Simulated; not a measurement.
**Angle-resolved view of the (100) face of fcc Al (6-atom slab)**

Aim: the bands that angle-resolved photoemission would see on the (100) face of fcc Al (6-atom slab), and the vacuum level.

From the literature, measured:
- Work function, clean Al(100): 4.41 eV (quoted literature experimental value). Quoted in “Microstructure, Corrosion and Mechanical Properties of TiC Particles/Al-5Mg Composite Fillers for Tungsten Arc Welding of 5083 Aluminum Alloy”, 2019, pmc:6766326.
- Band energy, surface-state band bottom at Gamma-bar, energy below Fermi level: 2.76 eV (angle-resolved UPS (He I); sputtered and annealed clean single-crystal surface; Band bottom from a parabolic fit to the photoemission dispersion; Table II credits the experimental values to ref. 10). Quoted in “Theoretical analysis of the electronic structure of the stable and metastable c(2x2) phases of Na on Al(001): Comparison with angle-resolved ultra-violet photoemission spectra”, 1998, arxiv:cond-mat/9808012.

Main program and level: unnamed code; DFT, PBEsol, plane-wave PAW, scalar-relativistic; PAW set soft_1.

### Step 1. The starting structure

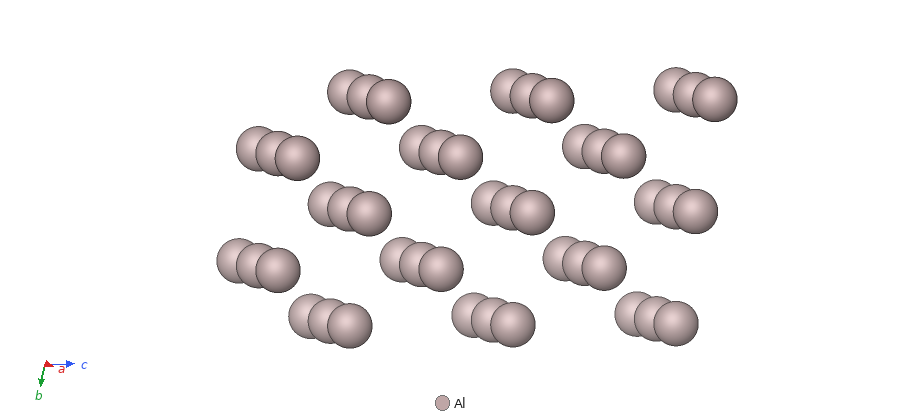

The cell as given, from the side, with the c axis across the page (aluminium light grey). 2×2×1 cells are drawn. Some periodic images of atoms are drawn too.

The cell holds 6 atoms: 6 Al. Cell: a = 2.864 Å, b = 4.050 Å, c = 26.124 Å, α = 90.0°, β = 90.0°, γ = 135.0°. It derives from Al. How the cell was made: stoichiometric; both faces alike. Regions: L1, 1 atom (1 Al); L2, 1 atom (1 Al); L3, 1 atom (1 Al); mid, 1 atom (1 Al); rest, 2 atoms (2 Al). Vacuum lies along c.

### Step 2. Relaxation

The cut or typed positions aren't at rest, and spectra shift with geometry, so the relaxation comes first. 2 atoms are held to stand for the bulk.

input.yaml

```yaml
crystal:
  lattice:
    - [2.8635066922, 0.0, 0.0]
    - [-2.8635066922, 2.8635066922, 0.0]
    - [0.0, 0.0, 26.124025]
  atoms:
    - { symbol: Al, position: [1.0, 1.0, 0.693768476] }
    - { symbol: Al, position: [1.0, 0.5, 0.616261085] }
    - { symbol: Al, position: [1.0, 1.0, 0.538753695] }
    - { symbol: Al, position: [1.0, 0.5, 0.461246305] }
    - { symbol: Al, position: [1.0, 1.0, 0.383738915] }
    - { symbol: Al, position: [1.0, 0.5, 0.306231524] }
kpoints:
  mp_grid: { grid: [14, 14, 1] }
scf:
  occupations: { method: fermi_dirac, width: 0.05 }
  n_extra_bands: 8
hamiltonian:
  xc: pbesol
  pseudopotentials: { kind: paw, paw: { folder: soft_1 }, xc_functional: pbe }
output:
  forces: true
  write_potential: true
  volumetric_format: []
relax:
  f_tol: 0.03
  max_steps: 45
  constraints: [{ sites: [2, 3] }]
```

Launch:

```bash
$ dft run input.yaml --threads 8 --pin off --max-ram 22528MiB --backend cpu --events-out ev --progress --plain --runs-dir out
```

Numbers of over 12 decimals in the logs are rounded to 6 here.

What it wrote:

```text
scf.n_extra_bands = 8 over 9 filled bands (N_el = 18.0): the run solves 17 bands
Engine: dft, aarch64-unknown-linux-gnu
Pseudopotentials: kind: paw
Pseudopotential: Al, paw, valence charge 3, recommended cutoff 420 eV (normal), soft_1/Al.paw
Functional definition: PBEsol
  exchange = pbesol_x
  correlation = pbesol_c
Crystal: 6 atoms, lattice volume = 214.208 Å³
Basis set: ecut = 420 eV, 4187 PW (Γ), exchange–correlation on 40×60×360 points (8 copies of the dense FFT grid, shifted against one another)
Bands: 17, of which v1, the nominal top of the filled ones, is band 9 counted from 1 (8 counted from 0)
Symmetry: 16 space group operations
Space group: P4/nmm (ITA 129), of the structure as read, at distance tolerance 6.0e-5 Å
k-points: 36 of 196
Non-local potential: Al, projectors of the file, l = 0: 2, l = 1: 2, l = 2: 1
PAW form: soft (Blöchl's): semilocal exchange-correlation on the pseudo side does not see the compensation charge
PAW frozen core: Al, regenerated for the run's functional, and the local potential with it (the file was generated under x = pbe(κ = 0.804, μ = 0.219515), c = pbe(β = 0.066725))
PAW one-centre angular grid: Al, 110 points (default); XC on 64 Gauss nodes
Initial density: superposition of atomic densities (neutral atoms: chi_scale 0, normalization atom)
Initial wavefunctions: pseudopotential atomic-orbital guess
Functional: x = pbesol(κ = 0.804, μ = 0.123457), c = pbesol(β = 0.046)
SCF iter   1: F=—  HF=-3147.023520 eV  |F-HF|=—  |Δ(HF+E_count)|=         —  Δρ=1.85e-2  dr2=8.29e0  ethr=3.10e-3  ⟨swp⟩=9.2  Hψ=4763  notcnv=0  defer=10
preconditioner: auto → LDOS  [metal: Δε(μ)=0.015 eV  Ē_g=7.281 eV  σ=0.050 eV  W_gap=0.08  n_scr=14 (ndim 8)  ℏωp=10.8 eV  f_vac=0.414  D(μ)=2.51/eV (n_scr^D=12)  β→1.0]
SCF iter   2: F=—  HF=-3146.191853 eV  |F-HF|=—  |Δ(HF+E_count)|=   8.32e-1  Δρ=7.09e-3  dr2=3.57e-1  ethr=3.10e-3  ⟨swp⟩=3.7  Hψ=1486  notcnv=0  defer=58
SCF iter   3: F=—  HF=-3146.154292 eV  |F-HF|=—  |Δ(HF+E_count)|=   3.76e-2  Δρ=1.67e-3  dr2=3.70e-2  ethr=1.99e-3  ⟨swp⟩=2.4  Hψ=1004  notcnv=0  defer=58
SCF iter   4: F=—  HF=-3146.149384 eV  |F-HF|=—  |Δ(HF+E_count)|=   4.91e-3  Δρ=2.74e-4  dr2=5.14e-4  ethr=2.05e-4  ⟨swp⟩=2.9  Hψ=1135  notcnv=0  defer=55
SCF iter   5: F=—  HF=-3146.149338 eV  |F-HF|=—  |Δ(HF+E_count)|=   4.52e-5  Δρ=6.69e-5  dr2=2.04e-5  ethr=1.25e-7  ⟨swp⟩=11.4  Hψ=5127  notcnv=0
SCF iter   6: F=-3146.149340 eV  HF=-3146.149341 eV  |F-HF|=8.58e-7  |Δ(HF+E_count)|=   2.36e-6  Δρ=1.52e-5  dr2=1.87e-6  ethr=1.13e-7  ⟨swp⟩=9.8  Hψ=4394  notcnv=0
SCF 1 converged in 6 iterations: F = -3146.149340 eV  dr2 = 1.87e-6
  greatest PAW one-centre occupation: 0.480 electrons in one spin orbital (limit 2), on the Al atom at site 5 (counted from 0), in its partial waves of l = 0
relax step   1: F+E_penalty+E_count = -3146.14933984 eV  Δ(F+E_penalty+E_count) = +0.000e0 eV  max|allowed force component| = 7.082e-2 eV/Å  Δτ_max = 0.0000 Å  (6 SCF iters, dr2 threshold 2.25e-5 eV, accepted)
Initial density: handed on by an earlier stage of this run
Initial wavefunctions: those handed on with the density
iter 1 solved again at ethr=2.03e-4 eV; its pass at ethr=3.10e-3 eV (dr2=3.65e-2 eV) is discarded
SCF iter   1: F=—  HF=-3146.154227 eV  |F-HF|=—  |Δ(HF+E_count)|=         —  Δρ=9.68e-4  dr2=3.74e-2  ethr=2.03e-4  ⟨swp⟩=1.8  Hψ=2644  notcnv=0  defer=54
preconditioner: auto → LDOS  [metal: Δε(μ)=0.026 eV  Ē_g=7.087 eV  σ=0.050 eV  W_gap=0.13  n_scr=14 (ndim 8)  ℏωp=10.8 eV  f_vac=0.432  D(μ)=3.46/eV (n_scr^D=14)  β→1.0]
SCF iter   2: F=—  HF=-3146.151922 eV  |F-HF|=—  |Δ(HF+E_count)|=   2.30e-3  Δρ=3.23e-4  dr2=1.50e-3  ethr=2.03e-4  ⟨swp⟩=1.5  Hψ=632  notcnv=0  defer=54
SCF iter   3: F=—  HF=-3146.151684 eV  |F-HF|=—  |Δ(HF+E_count)|=   2.38e-4  Δρ=1.35e-4  dr2=1.69e-4  ethr=8.32e-6  ⟨swp⟩=2.2  Hψ=885  notcnv=0  defer=54
SCF iter   4: F=—  HF=-3146.151671 eV  |F-HF|=—  |Δ(HF+E_count)|=   1.36e-5  Δρ=1.46e-5  dr2=1.07e-6  ethr=9.38e-7  ⟨swp⟩=1.5  Hψ=650  notcnv=0  defer=54
SCF iter   5: F=—  HF=-3146.151668 eV  |F-HF|=—  |Δ(HF+E_count)|=   2.29e-6  Δρ=7.82e-6  dr2=6.85e-7  ethr=5.56e-10  ⟨swp⟩=11.6  Hψ=4116  notcnv=0
SCF iter   6: F=—  HF=-3146.151668 eV  |F-HF|=—  |Δ(HF+E_count)|=   1.29e-7  Δρ=2.63e-6  dr2=1.37e-7  ethr=3.81e-9  ⟨swp⟩=1.6  Hψ=653  notcnv=0  defer=54
SCF iter   7: F=-3146.151668 eV  HF=-3146.151668 eV  |F-HF|=5.37e-9  |Δ(HF+E_count)|=   2.21e-8  Δρ=5.33e-7  dr2=2.57e-9  ethr=5.56e-10  ⟨swp⟩=9.5  Hψ=3372  notcnv=0
SCF 2 converged in 7 iterations: F = -3146.151668 eV  dr2 = 2.57e-9
  greatest PAW one-centre occupation: 0.481 electrons in one spin orbital (limit 2), on the Al atom at site 5 (counted from 0), in its partial waves of l = 0
relax step   2: F+E_penalty+E_count = -3146.15166815 eV  Δ(F+E_penalty+E_count) = -2.328e-3 eV  max|allowed force component| = 1.451e-2 eV/Å  Δτ_max = 0.0337 Å  (7 SCF iters, accepted)
NSCF: frozen V_eff on 36 k-points
the search or the solves at the SCF's close seem to have found levels that the self-consistency loop had missed (the run counts 1). By its estimate they hold under 1e-12 electrons; where the run keeps them, the occupations were computed again with them
SCF converged after 7 iterations
Free energy (F): -3146.151668 eV
Harris-Foulkes:  -3146.151668 eV  (|F-HF|=5.37e-9)
Internal energy: -3146.124255 eV  (E = F + TS)
E sigma→0 (E₀):  -3146.137962 eV
Entropy (-TS):   -0.027413 eV (-4.569 meV/atom)
Fermi energy:    1.359269 eV
--- Per-component energies (eV) ---
  E_band       = -50.573909
  E_kinetic    = 130.419890
  E_local      = -4444.206787  (includes V_loc(G=0)·N_el)
  E_nonlocal   = 60.889949
  E_hartree    = 2197.501349
  E_xc         = -221.409386
  E_vxc        = -172.092774  (∫ρ·V_xc dr)
  E_paw        = -2740.114088  (= ΣΔE_a)
  E_vpaw       = -20.588992  (= ΣTr[D̂ρ^β])
  E_aug_tail   = -0.000016  (compensation charges beyond the density's cutoff)
  E_ewald      = 1870.679999
  E_core_change = 0.114834  (= ΣΔE_core)
  E_smearing   = -0.027413  (= −TS)
  E_closure    = 0.000000  (closes the sum)
  Σ components = -3146.151668   (vs F -3146.151668, Δ=0.00e0)
--- Forces (eV/Å), atoms counted from 1 ---
  atom   1  Al    -0.00000000     0.00000000    -0.01165782
  atom   2  Al    -0.00000000     0.00000000     0.01450647
  atom   3  Al     0.00000000     0.00000000    -0.11121867
  atom   4  Al    -0.00000000     0.00000000     0.11121867
  atom   5  Al     0.00000000     0.00000000    -0.01450647
  atom   6  Al     0.00000000     0.00000000     0.01165782
  max |Σ_I F_I| component: 1.73e-18 eV/Å
--- Band table (eV; the first three rows and the last of 36) ---
  k-point 0: bands = [... 5 lower, -2.2971, -0.7629, 2.0656, 4.0792, 5.3321, 5.6797, 6.7689, 6.9530, ... 4 higher]
  k-point 1: bands = [... 5 lower, -2.2082, -0.6779, 2.1492, 4.1608, 5.0665, 5.4260, 5.6455, 5.7986, ... 4 higher]
  k-point 2: bands = [... 5 lower, -1.9424, -0.4233, 2.3634, 3.1484, 3.6572, 4.4735, 4.7600, 5.7011, ... 4 higher]
  k-point 35: bands = [... 5 lower, -0.0658, 0.3020, 0.3020, 0.5652, 0.5652, 1.6246, 1.6246, 1.7547, ... 4 higher]
--- Relaxed structure (2 steps of the walk, 2 accepted, 0 SCFs on fresh bases) ---
  F+E_penalty+E_count = -3146.15166815 eV   max|allowed force component| = 1.451e-2 eV/Å
  atoms:
    - { symbol: Al, position: [1.000000, 1.000000, 0.692517] }
    - { symbol: Al, position: [1.000000, 0.500000, 0.614970] }
    - { symbol: Al, position: [1.000000, 1.000000, 0.538753695] }
    - { symbol: Al, position: [1.000000, 0.500000, 0.461246305] }
    - { symbol: Al, position: [1.000000, 1.000000, 0.385030] }
    - { symbol: Al, position: [1.000000, 0.500000, 0.307483] }
```

Run time: 2.5 s. Hardware: 8 threads of Arm Neoverse V2, shared host; peak memory 0.64 GiB.

Relaxation path:

```csv
step,energy less that of the first step (eV),largest force component (eV/Å)
1,0.0000,0.0708
2,-0.0023,0.0145
```

The run keeps the 16 symmetry operations that it works with, so distortions that break them were not tested.

The atoms that moved most (Å):

```csv
atom,dx,dy,dz,length
Al2,0.000,0.000,-0.034,0.034
Al5,0.000,0.000,0.034,0.034
Al6,0.000,0.000,0.033,0.033
Al1,0.000,0.000,-0.033,0.033
```

Final coordinates:

```cif
data_structure
_symmetry_space_group_name_H-M 'P 1'
_symmetry_Int_Tables_number 1
_cell_length_a 2.8635
_cell_length_b 4.0496
_cell_length_c 26.1240
_cell_angle_alpha 90.000
_cell_angle_beta 90.000
_cell_angle_gamma 135.000
_cell_volume 214.21
loop_
_atom_site_label
_atom_site_type_symbol
_atom_site_fract_x
_atom_site_fract_y
_atom_site_fract_z
_atom_site_occupancy
Al1 Al 0.00000 0.00000 0.69252 1
Al2 Al 0.00000 0.50000 0.61497 1
Al3 Al 0.00000 0.00000 0.53875 1
Al4 Al 0.00000 0.50000 0.46125 1
Al5 Al 0.00000 0.00000 0.38503 1
Al6 Al 0.00000 0.50000 0.30748 1
```

Numbers from this step:

* free energy: -3146.1517 eV
* energy at zero smearing: -3146.1380 eV
* smearing term TS: 0.02741 eV
* Fermi energy: 1.359 eV
* symmetry operations: 16
* work function, upper face: 4.319 eV
* work function, lower face: 4.319 eV

The relaxation ends 0.4 meV an atom lower, with a largest force component of 0.015 eV/Å on the free atoms.

(Part 1 of 3 ends here.)

[Logs are printed without paths, hosts, clocks, repeated set-up lines and the standing remarks that a program may print on its own settings, such as how far it seeks lower states.]

[Hosts, paths, dates, database ids (printed as entryN), source tags and the programs' standing remarks are cut or masked in the printed files.]

[Maps of the electrostatic potential energy from the program leave out the sawtooth potential of an applied field or a dipole correction, so their vacuum need not be flat; work functions include it.]
